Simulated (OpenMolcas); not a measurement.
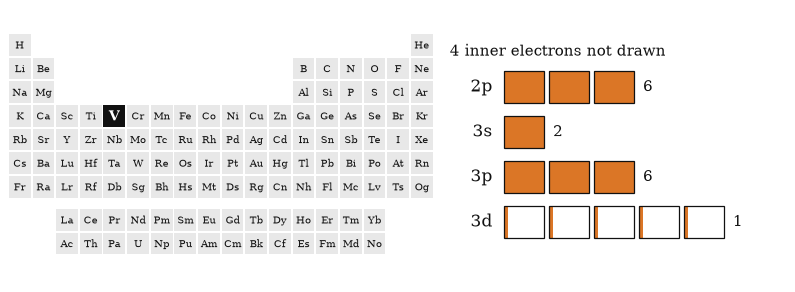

**Figure 1.** Left, the place of vanadium in the periodic table; right, the outer shells of the leading configuration of the lowest level: a box for each of the 2l + 1 orbitals, shaded by the share of the shell that is filled, with the electron count at the right.

**Run report: V⁴⁺, multiconfigurational calculation**

V⁴⁺, among 2 point charges of −0.65 e at 1.97 Å, linear (D∞h), whose field is part of the energies. Computed at this level: state-averaged CASSCF, active space 1 electron in the shell 3d, basis ANO-RCC-VTZP, DKH2 scalar Hamiltonian, spin-orbit coupling by RASSI with atomic mean-field integrals (OpenMolcas).

**Input**
```
&GATEWAY
Coord
1

V 0.0 0.0 0.0
Basis=ANO-RCC-VTZP
Group=XYZ
NoMove
AngMom=0.0 0.0 0.0
AMFI
XField
1 Angstrom 0
0.000000 0.000000 1.970000 -0.650000
&SEWARD
&RASSCF
FileOrb=start.orb
Symmetry=1
Spin=2
nActEl=1 0 0
Inactive=3 6
Ras2=5 0
CIRoot=5 5 1
SDav=5
CIMx=300
Iter=120 100
PrWF=0.3
OrbListing=Nothing
MaxOrb=0
>>> COPY $Project.JobIph JOB001
&RASSI
NrOfJobIphs=1 5
1 2 3 4 5
IphNames
JOB001
EJob
SpinOrbit
DIPRint=1.0
SOCoupling=1000.0
Subsets=2
Property=9
'ANGMOM' 1 'ANGMOM' 2 'ANGMOM' 3 'MLTPL  1' 1 'MLTPL  1' 2 'MLTPL  1' 3
'AMFI' 1 'AMFI' 2 'AMFI' 3
SOProperty=3
'ANGMOM' 1 'ANGMOM' 2 'ANGMOM' 3
```

The file start.orb holds starting orbitals from an earlier step. A driver script formed the levels outside the program, from RASSI's spin-orbit matrix and the active-space energies, averaged over the components of each term or state.

Launched with:
```bash
OMP_NUM_THREADS=1 MOLCAS_MEM=1689 MOLCAS_PROJECT=a pymolcas a.inp > a.log  # once for each step of the input, in one work folder
```

**Output (extracts)**
```
--- SEWARD ---
Basis set label: V.ANO-RCC...6S5P3D2F1G.

      Electronic valence basis set:
      ------------------
      Associated Effective Charge  23.000000 au
      Associated Actual Charge     23.000000 au
      Nuclear Model: Point charge

      Shell  nPrim  nBasis  Cartesian Spherical Contaminant
         s      21       6        X
         p      15       5        X
         d      10       3                 X
         f       6       2                 X
         g       4       1                 X
                  Relativistic Douglas-Kroll-Hess integrals:
                    - DKH order of Hamiltonian: 2
                    - DKH order of Properties : 0
                  Atomic mean-field integrals
--- RASSCF ---
Wave function specifications:
      -----------------------------

      Number of closed shell electrons          18
      Number of electrons in active shells       1
      Max number of holes in RAS1 space          0
      Max nr of electrons in RAS3 space          0
      Number of inactive orbitals                9
      Number of active orbitals                  5
      Number of secondary orbitals              45
      Spin quantum number                      0.5
      State symmetry                             1
Orbital specifications:
      -----------------------

      Symmetry species                           1   2
                                                ag  au
      Frozen orbitals                            0   0
      Inactive orbitals                          3   6
      Active orbitals                            5   0
      RAS1 orbitals                              0   0
      RAS2 orbitals                              5   0
      RAS3 orbitals                              0   0
      Secondary orbitals                        22  23
      Deleted orbitals                           0   0
      Number of basis functions                 30  29
      Number of CSFs                             5
      Number of root(s) required                 5
      Iter CI   SX   CI       RASSCF       Energy    max ROT     max BLB   max BLB  Level Ln srch  Step   QN
          iter iter root      energy       change     param      element    value   shift minimum  type update
 Nr of preliminary CI iterations:   1
        1   1    9    0  -945.80386788    0.00E+00   3.29E-01*   6  12 2 -5.43E-01*  0.00   0.00    SX    NO
        2   1    9    0  -946.08525130   -2.81E-01*  5.61E-02    3  11 1 -1.06E-01*  0.00   0.00    SX    NO
        3   1    9    0  -946.09228737   -7.04E-03*  3.35E-02    6  12 2 -2.28E-02*  0.00   0.00    SX    NO
        4   1    8    0  -946.09297504   -6.88E-04* -1.66E-02    4  10 2  7.77E-03*  0.00   0.00    SX    NO
        5   1    8    0  -946.09308766   -1.13E-04* -6.32E-03    6  12 2 -2.66E-03*  0.00   0.66    QN   YES
        6   1    6    0  -946.09313125   -4.36E-05* -1.62E-03    6  12 2 -3.17E-04*  0.00   1.02    QN   YES
        7   1    6    0  -946.09313141   -1.59E-07*  7.51E-04    6   9 1 -1.31E-04*  0.00   0.61    QN   YES
        8   1    5    0  -946.09313153   -1.22E-07* -2.10E-05    4  10 2  2.02E-05   0.00   0.99    QN   YES
        9   1    4    0  -946.09313153   -4.34E-10  -7.28E-06    6  12 2 -6.82E-06   0.00   0.73    QN   YES
      Convergence after  9 iterations
       10   1    4    0  -946.09313153   -6.73E-11  -7.28E-06    6  12 2 -3.58E-07   0.00   0.73    QN   YES
      Natural orbitals and occupation numbers for root  1
      sym 1:   0.000000  -0.000000   0.000000   0.000000   1.000000
      Natural orbitals and occupation numbers for root  2
      sym 1:   1.000000   0.000000   0.000000   0.000000   0.000000
      Natural orbitals and occupation numbers for root  3
      sym 1:   0.000000   1.000000   0.000000   0.000000   0.000000
::    RASSCF root number  1 Total energy:   -946.10221211
::    RASSCF root number  2 Total energy:   -946.10221211
::    RASSCF root number  3 Total energy:   -946.08972604
::    RASSCF root number  4 Total energy:   -946.08972604
::    RASSCF root number  5 Total energy:   -946.08178137
--- RASSI ---
SPIN-FREE ENERGIES:
  (Shifted by EMIN (a.u.) =       -946.1022121063)

 SF State       Relative EMIN(au)   Rel lowest level(eV)    D:o, cm**(-1)      L_eff

     1             0.0000000000        0.0000000000              0.0000         2.0
     2             0.0000000000        0.0000000000              0.0000         2.0
     3             0.0124860692        0.3397632508           2740.3754         2.0
     4             0.0124860692        0.3397632508           2740.3754         2.0
     5             0.0204307381        0.5559487052           4484.0287         2.0
     Dipole printing threshold changed to   1.00000000E+00
Eigenvalues of complex Hamiltonian:
   -----------------------------------
  (Shifted by EMIN (a.u.) =       -946.1022121063)

 SO State       Relative EMIN(au)   Rel lowest level(eV)    D:o, cm**(-1)     J-value

     1            -0.0011910031        0.0000000000              0.0000         1.1
     2            -0.0011910031        0.0000000000              0.0000         1.1
     3             0.0011043601        0.0624600148            503.7740         1.2
     4             0.0011043601        0.0624600148            503.7740         1.2
     5             0.0117110415        0.3510825200           2831.6715         1.7
     6             0.0117110415        0.3510825200           2831.6715         1.7
     7             0.0131311376        0.3897253035           3143.3466         2.0
     8             0.0131311376        0.3897253035           3143.3466         2.0
     9             0.0206473402        0.5942515945           4792.9623         2.2
    10             0.0206473402        0.5942515945           4792.9623         2.2
Weights of the five most important spin-orbit-free states for each spin-orbit state.

 SO State  Total energy (au)           Spin-free states, spin, and weights
 -------------------------------------------------------------------------------------------------------
    1        -0.001191       2 0.5  0.4970    1 0.5  0.4970    3 0.5  0.0030    4 0.5  0.0030    5 0.5  0.0000
    2        -0.001191       2 0.5  0.4970    1 0.5  0.4970    3 0.5  0.0030    4 0.5  0.0030    5 0.5  0.0000
    3         0.001104       2 0.5  0.5000    1 0.5  0.5000    5 0.5  0.0000    4 0.5  0.0000    3 0.5  0.0000
    4         0.001104       2 0.5  0.5000    1 0.5  0.5000    5 0.5  0.0000    4 0.5  0.0000    3 0.5  0.0000
    5         0.011711       3 0.5  0.4879    4 0.5  0.4879    5 0.5  0.0242    2 0.5  0.0000    1 0.5  0.0000
    6         0.011711       3 0.5  0.4879    4 0.5  0.4879    5 0.5  0.0242    2 0.5  0.0000    1 0.5  0.0000
    7         0.013131       4 0.5  0.4970    3 0.5  0.4970    2 0.5  0.0030    1 0.5  0.0030    5 0.5  0.0000
    8         0.013131       4 0.5  0.4970    3 0.5  0.4970    2 0.5  0.0030    1 0.5  0.0030    5 0.5  0.0000
    9         0.020647       5 0.5  0.9758    4 0.5  0.0121    3 0.5  0.0121    2 0.5  0.0000    1 0.5  0.0000
   10         0.020647       5 0.5  0.9758    4 0.5  0.0121    3 0.5  0.0121    2 0.5  0.0000    1 0.5  0.0000
 -------------------------------------------------------------------------------------------------------
```

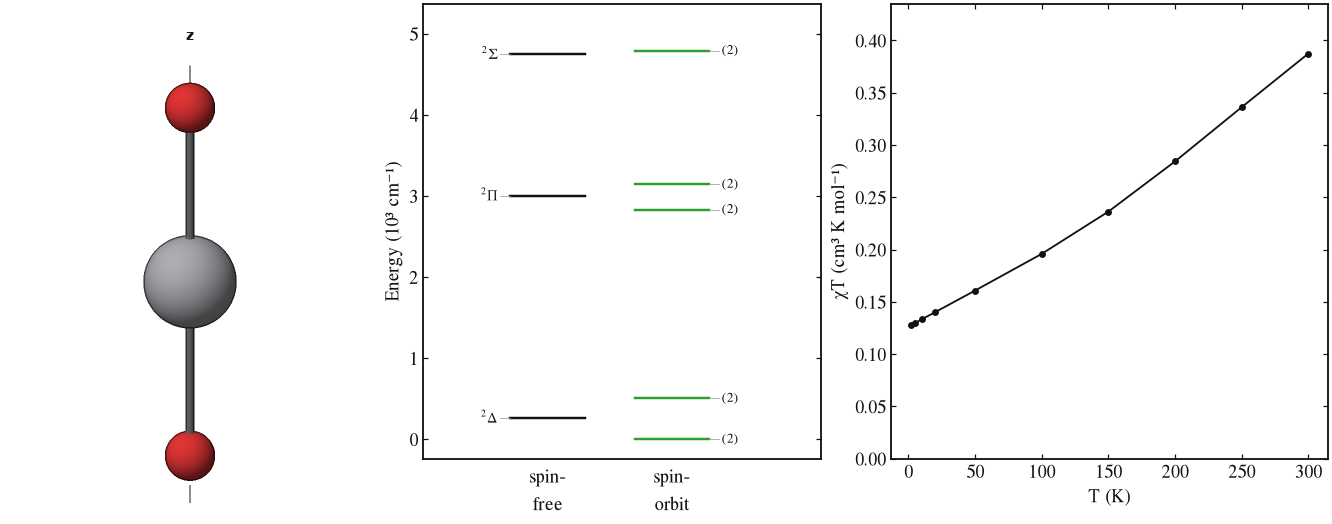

**Figure 2.** V⁴⁺ (3d) among 2 point charges of −0.65 e at 1.97 Å, arranged as: linear (D∞h), with its levels and susceptibility. Labels give the representation in O, Td, D4 or D3 as the site allows (double group for half-integer spin) where it could be assigned and, in brackets, the degeneracy; spin-free states, where drawn, share the zero of the spin-orbit levels. Powder susceptibility by Van Vleck's formula. The ground level is a Kramers doublet, 100 % from states of spin multiplicity 2. Its principal g values are 0.00, 0.00 and 2.01, easy-axis. The next level lies at 504 cm⁻¹. The lowest spin-free state is ²Δ, from the free-ion D term; of the same spin there follow at 2,740 cm⁻¹ (²Π) and 4,480 cm⁻¹ (²Σ) above it. χT is 0.128 cm³ K mol⁻¹ at 2 K and 0.388 at 300 K, an effective moment of 1.76 μB.

**Summary**

| quantity | value |
| --- | --- |
| outcome | converged |
| energy of the lowest spin-free term | −946.10221 hartree |
| energy of the lowest spin-orbit level | −946.10340 hartree |
| largest spread among components of a term | 0.0 cm⁻¹ |
| hardware | 1 thread of Arm Neoverse V2, 24 GiB of memory available, shared host |
| wall time | 1.7 s |

**Notes**

Limits: point charges lack covalency, field too small at true ligand charges.
